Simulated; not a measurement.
Single-point calculation of Zr9FeO20 (part 1 of 2)

The run: single-point calculation of Zr9FeO20 (defect cell, 30 atoms in the cell). Method and program: DFT, PBE, plane waves, PAW, spin-polarised.

The structure derives from a Materials Project entry. Figures and captions count atoms from 1; the log counts them from 0 in places.

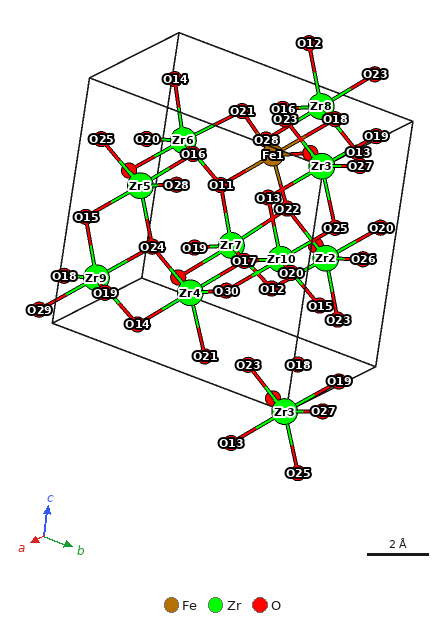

The input geometry (ball-and-stick view of the cell of the calculation, seen slightly off an axis; bonded neighbours outside the cell are drawn too; atoms are numbered from 1 in the order of the input). An atom can appear more than once, as a periodic image.

Summary:

```json
{"quantity": "outcome", "value": "converged"}
{"quantity": "electrons treated", "value": "244"}
{"quantity": "free energy", "value": "−53528.5433 eV"}
{"quantity": "Fermi energy", "value": "7.417 eV"}
{"quantity": "gap on the k-point mesh", "value": "1.05 eV"}
{"quantity": "net moment of the cell", "value": "4.00 μB"}
{"quantity": "integrated absolute moment", "value": "4.17 μB"}
{"quantity": "largest force (length of the vector)", "value": "0.109 eV/Å"}
{"quantity": "hardware", "value": "4 threads of Intel Xeon (Sapphire Rapids), 192 GiB of memory available, shared host"}
{"quantity": "wall time", "value": "7.7 s (CPU time 26 s)"}
{"quantity": "peak memory", "value": "1 GiB"}
```

Notes:

Settings chosen away from the usual ones: kpoints.mp_grid.grid set to [1, 1, 1] (from [2, 2, 2]). These settings are looser than, or depart from, a standard set-up, so the numbers are not reference values for this system. So coarse a mesh can miss the band edges, so the true gap of this method can be much smaller, or zero. Semilocal DFT without U tends to delocalise the d electrons of such compounds and to underestimate the gap.

Input:
```yaml
crystal:
  lattice:
    - [-2.0155992981, -6.0467978943, -5.3802048056]
    - [6.0467978943, -2.0155992981, 5.3802048056]
    - [-6.0467978943, 2.0155992981, 5.3802048056]
  atoms:
    - { symbol: Fe, position: [0.3998020795, 0.5869505045, 0.7861328122], spin: 4.0 }
    - { symbol: Zr, position: [0.2043049898, 0.8006769775, 0.407494826] }
    - { symbol: Zr, position: [-0.0145137992, -0.0114232813, -0.0054110449] }
    - { symbol: Zr, position: [0.5953050678, 0.4037855666, 0.1953744316] }
    - { symbol: Zr, position: [0.8141329029, 0.2097327518, 0.6020899337] }
    - { symbol: Zr, position: [0.5047100955, 0.2524192436, 0.7451431025] }
    - { symbol: Zr, position: [0.294863818, 0.4410407459, 0.3466860126] }
    - { symbol: Zr, position: [0.1113343498, 0.65718508, 0.9573202138] }
    - { symbol: Zr, position: [0.6882462549, 0.0465686438, 0.1448083646] }
    - { symbol: Zr, position: [0.8997904893, 0.8510130151, 0.5501948123] }
    - { symbol: O, position: [0.3997146739, 0.3963414993, 0.5955422458] }
    - { symbol: O, position: [0.1994474784, 0.598200764, 0.2102268472] }
    - { symbol: O, position: [-0.0066772379, 0.7938510357, 0.7975855083] }
    - { symbol: O, position: [0.6001002972, 0.2113538123, 0.9977020087] }
    - { symbol: O, position: [0.8062628931, 1.0048682756, 0.399499821] }
    - { symbol: O, position: [0.8093546756, 0.4018256432, 0.7997774025] }
    - { symbol: O, position: [0.5957443569, 0.6019134546, 0.3973653981] }
    - { symbol: O, position: [0.3997725176, 0.8175198966, 0.016666894] }
    - { symbol: O, position: [-0.009815184, 0.1910430161, 0.1913665206] }
    - { symbol: O, position: [0.2038150745, 0.0022174161, 0.6051376612] }
    - { symbol: O, position: [0.4940329494, 0.4681581168, 0.9408236916] }
    - { symbol: O, position: [0.3055838112, 0.6474513017, 0.573130064] }
    - { symbol: O, position: [0.0999900225, 0.8505496244, 0.1564094557] }
    - { symbol: O, position: [0.6996287307, 0.2570360334, 0.349540096] }
    - { symbol: O, position: [0.8998315585, 0.0514892956, 0.7506663328] }
    - { symbol: O, position: [0.504582075, 0.0511098932, 0.5494981373] }
    - { symbol: O, position: [0.2950174675, 0.245527263, 0.1455367029] }
    - { symbol: O, position: [0.1224240462, 0.457973047, 0.7526374527] }
    - { symbol: O, position: [0.6771579454, 0.8308102458, 0.9345106169] }
    - { symbol: O, position: [0.8997933952, 0.6500947542, 0.3492912652] }
  host:
    lattice:
      - [-2.0155992981, 2.0155992981, 5.3802048056]
      - [2.0155992981, -2.0155992981, 5.3802048056]
      - [2.0155992981, 2.0155992981, -5.3802048056]
    atoms:
      - { symbol: Zr, position: [0.0, 0.0, 0.0] }
      - { symbol: Zr, position: [0.75, 0.25, 0.5] }
      - { symbol: O, position: [0.7988187034, 0.7988187034, 0.0] }
      - { symbol: O, position: [0.2011812966, 0.2011812966, 0.0] }
      - { symbol: O, position: [0.9511812966, 0.4511812966, 0.5] }
      - { symbol: O, position: [0.5488187034, 0.0488187034, 0.5] }
basis:
  ecutwfc: 420
  xc_grid: 2
kpoints:
  mp_grid: { grid: [1, 1, 1], shift: [0.5, 0.5, 0.5] }
hamiltonian:
  xc: pbe
scf:
  occupations: { method: gaussian, width: 0.01 }
output:
  forces: true
  eigenvalues: true
magnetization:
  spin_polarized: true
```

Run as:
```bash
dft run input.yaml --threads 4 --pin off --max-ram 10240MiB --backend cpu --events-out ev --progress --plain --runs-dir out
```

What the program printed:
```
Engine: dft, x86_64-unknown-linux-gnu
Pseudopotentials: kind: paw
Pseudopotential: Fe, paw, valence charge 16, recommended cutoff 420 eV (normal), Fe.paw
Pseudopotential: Zr, paw, valence charge 12, recommended cutoff 420 eV (normal), Zr.paw
Pseudopotential: O, paw, valence charge 6, recommended cutoff 420 eV (normal), O.paw
Functional definition: PBE
  parameter kappa = 0.804
  parameter beta = 0.06672455060314922
  exchange = pbe_x(kappa = kappa, mu = beta*pi^2/3)
  correlation = pbe_c(beta = beta)
Crystal: 30 atoms, lattice volume = 437.157 Å³
Basis set: ecut = 420 eV, 8469 PW (Γ), exchange–correlation on 120×120×120 points (8 copies of the dense FFT grid, shifted against one another)
Bands: 154, of which v1, the nominal top of the filled ones, is band 122 counted from 1 (121 counted from 0)
Symmetry: 1 space group operations
Space group: P1 (ITA 1), of the structure as read, at distance tolerance 7.6e-5 Å
Magnetic group: BNS 1.1 (UNI 1), of the structure as read, at distance tolerance 7.6e-5 Å
k-points: 1
Non-local potential: Fe, projectors of the file, l = 0: 3, l = 1: 2, l = 2: 3, l = 3: 1
Non-local potential: Zr, projectors of the file, l = 0: 3, l = 1: 2, l = 2: 2, l = 3: 2
Non-local potential: O, projectors of the file, l = 0: 2, l = 1: 2, l = 2: 1
PAW form: soft (Blöchl's): semilocal exchange-correlation on the pseudo side does not see the compensation charge
PAW one-centre angular grid: Fe, 590 points (default); XC on 64 Gauss nodes
PAW one-centre angular grid: Zr, 590 points (default); XC on 64 Gauss nodes
PAW one-centre angular grid: O, 110 points (default); XC on 64 Gauss nodes
Initial density: superposition of atomic densities (chi_scale 0.1, normalization cell, long waves kept (reshape's long-wave potential 0.07 eV rms))
Starting moments: Σ|m| = 4 μB on 1 of 30 sites
Initial wavefunctions: pseudopotential atomic-orbital guess
Functional: x = pbe(κ = 0.804, μ = 0.2195149727645171), c = pbe(β = 0.06672455060314922)
SCF iter   1: F=—  HF=-53531.695060 eV  |F-HF|=—  |Δ(HF+E_count)|=         —  Δρ=2.96e-2 (↑2.96e-2 ↓2.73e-2)  dr2=1.60e1  dr2_m=2.78e-1  M=4.000 μB ∫|m|=4.120 μB  β_m=0.30  ethr=3.10e-3  ⟨swp⟩=4.0  Hψ=963  notcnv=0  defer=14
Mixer restart at iter 1: flushing history
preconditioner: auto → Resta (q_TF=auto, 2.476 Å⁻¹)  ε∞=5.6  [insulator: Δε(μ)=1.128 eV  Ē_g=10.556 eV  σ=0.010 eV  W_gap=1.00  n_scr=104 (ndim 8)  ℏωp=22.7 eV  f_vac=0.003  D(μ)=0.00/eV (n_scr^D=0)  ε∞_Penn≈5.6]
spin=Collinear: Resta preconditioning applied to the charge; magnetization (m = ρ↑ − ρ↓) channel mixes plain (no charge-response kernel on spin).
SCF iter   2: F=—  HF=-53529.717074 eV  |F-HF|=—  |Δ(HF+E_count)|=    1.98e0  Δρ=2.05e-2 (↑2.05e-2 ↓1.88e-2)  dr2=7.35e0  dr2_m=1.45e-1  M=4.000 μB ∫|m|=4.128 μB  β_m=0.55  ethr=3.10e-3  ⟨swp⟩=3.0  Hψ=508  notcnv=0  defer=50
SCF iter   3: F=—  HF=-53528.561411 eV  |F-HF|=—  |Δ(HF+E_count)|=    1.16e0  Δρ=8.12e-3 (↑7.32e-3 ↓8.12e-3)  dr2=1.44e0  dr2_m=2.46e-2  M=4.000 μB ∫|m|=4.147 μB  β_m=0.58  ethr=3.01e-3  ⟨swp⟩=2.5  Hψ=469  notcnv=0  defer=51
SCF iter   4: F=—  HF=-53528.463251 eV  |F-HF|=—  |Δ(HF+E_count)|=   9.82e-2  Δρ=3.10e-3 (↑3.10e-3 ↓2.48e-3)  dr2=1.45e-1  dr2_m=4.90e-3  M=4.000 μB ∫|m|=4.158 μB  β_m=0.72  ethr=5.90e-4  ⟨swp⟩=2.0  Hψ=485  notcnv=0  defer=51
SCF iter   5: F=—  HF=-53528.504560 eV  |F-HF|=—  |Δ(HF+E_count)|=         —  Δρ=2.18e-3 (↑2.01e-3 ↓2.18e-3)  dr2=7.62e-2  dr2_m=4.54e-4  M=4.000 μB ∫|m|=4.160 μB  β_m=0.72  ethr=5.96e-5  ⟨swp⟩=3.0  Hψ=571  notcnv=0  defer=51
Mixer restart at iter 5: flushing history
SCF iter   6: F=—  HF=-53528.535150 eV  |F-HF|=—  |Δ(HF+E_count)|=   3.06e-2  Δρ=1.98e-3 (↑1.92e-3 ↓1.98e-3)  dr2=5.17e-2  dr2_m=2.92e-4  M=4.000 μB ∫|m|=4.159 μB  β_m=0.58  ethr=3.12e-5  ⟨swp⟩=3.0  Hψ=571  notcnv=0  defer=51
SCF iter   7: F=—  HF=-53528.532237 eV  |F-HF|=—  |Δ(HF+E_count)|=   2.91e-3  Δρ=4.99e-4 (↑4.99e-4 ↓4.93e-4)  dr2=7.34e-3  dr2_m=1.72e-5  M=4.000 μB ∫|m|=4.159 μB  β_m=0.79  ethr=2.12e-5  ⟨swp⟩=3.0  Hψ=595  notcnv=0  defer=51
SCF iter   8: F=—  HF=-53528.542183 eV  |F-HF|=—  |Δ(HF+E_count)|=   9.95e-3  Δρ=4.87e-4 (↑4.49e-4 ↓4.87e-4)  dr2=3.26e-3  dr2_m=1.45e-5  M=4.000 μB ∫|m|=4.159 μB  β_m=0.68  ethr=3.01e-6  ⟨swp⟩=2.0  Hψ=564  notcnv=0  defer=51
SCF iter   9: F=—  HF=-53528.543158 eV  |F-HF|=—  |Δ(HF+E_count)|=   9.75e-4  Δρ=1.05e-4 (↑9.64e-5 ↓1.05e-4)  dr2=2.12e-4  dr2_m=2.89e-6  M=4.000 μB ∫|m|=4.158 μB  β_m=0.69  ethr=1.33e-6  ⟨swp⟩=2.0  Hψ=564  notcnv=0  defer=51
SCF iter  10: F=—  HF=-53528.543319 eV  |F-HF|=—  |Δ(HF+E_count)|=   1.61e-4  Δρ=4.92e-5 (↑4.92e-5 ↓4.81e-5)  dr2=2.51e-5  dr2_m=2.48e-7  M=4.000 μB ∫|m|=4.158 μB  β_m=0.66  ethr=8.71e-8  ⟨swp⟩=2.0  Hψ=472  notcnv=0  defer=51
SCF iter  11: F=—  HF=-53528.543338 eV  |F-HF|=—  |Δ(HF+E_count)|=   1.98e-5  Δρ=2.49e-5 (↑1.84e-5 ↓2.49e-5)  dr2=6.34e-6  dr2_m=1.91e-7  M=4.000 μB ∫|m|=4.158 μB  β_m=0.83  ethr=1.03e-8  ⟨swp⟩=2.0  Hψ=472  notcnv=0  defer=51
SCF iter  12: F=—  HF=-53528.543342 eV  |F-HF|=—  |Δ(HF+E_count)|=   3.37e-6  Δρ=6.37e-6 (↑5.90e-6 ↓6.37e-6)  dr2=5.37e-7  dr2_m=8.20e-9  M=4.000 μB ∫|m|=4.158 μB  β_m=0.75  ethr=2.60e-9  ⟨swp⟩=2.0  Hψ=548  notcnv=0  defer=51
SCF iter  13: F=—  HF=-53528.543342 eV  |F-HF|=—  |Δ(HF+E_count)|=   9.62e-8  Δρ=4.36e-6 (↑2.87e-6 ↓4.36e-6)  dr2=1.98e-7  dr2_m=6.52e-9  M=4.000 μB ∫|m|=4.158 μB  β_m=0.73  ethr=2.20e-10  ⟨swp⟩=2.0  Hψ=468  notcnv=0  defer=51
SCF iter  14: F=—  HF=-53528.543342 eV  |F-HF|=—  |Δ(HF+E_count)|=   4.10e-8  Δρ=2.28e-6 (↑1.16e-6 ↓2.28e-6)  dr2=4.95e-8  dr2_m=2.46e-9  M=4.000 μB ∫|m|=4.158 μB  β_m=0.87  ethr=8.12e-11  ⟨swp⟩=2.0  Hψ=445  notcnv=0  defer=51
SCF iter  15: F=-53528.543342 eV  HF=-53528.543342 eV  |F-HF|=3.63e-8  |Δ(HF+E_count)|=   2.74e-8  Δρ=2.13e-6 (↑9.69e-7 ↓2.13e-6)  dr2=4.14e-8  dr2_m=1.77e-9  M=4.000 μB ∫|m|=4.158 μB  ethr=2.03e-11  ⟨swp⟩=8.5  Hψ=1352  notcnv=0
SCF 1 converged in 15 iterations: F = -53528.543342 eV  dr2 = 4.14e-8
  greatest PAW one-centre occupation: 1.001 electrons in one spin orbital (limit 2), on the Fe atom at site 0 (counted from 0), in its partial waves of l = 1
```

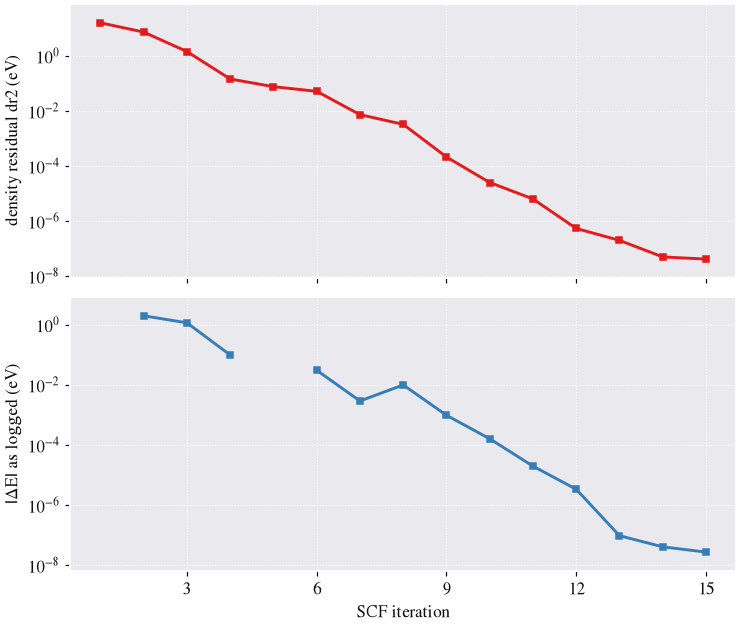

Convergence of the self-consistent field: density residual dr2 and size of the energy change against the SCF iteration. The residual falls at every step.
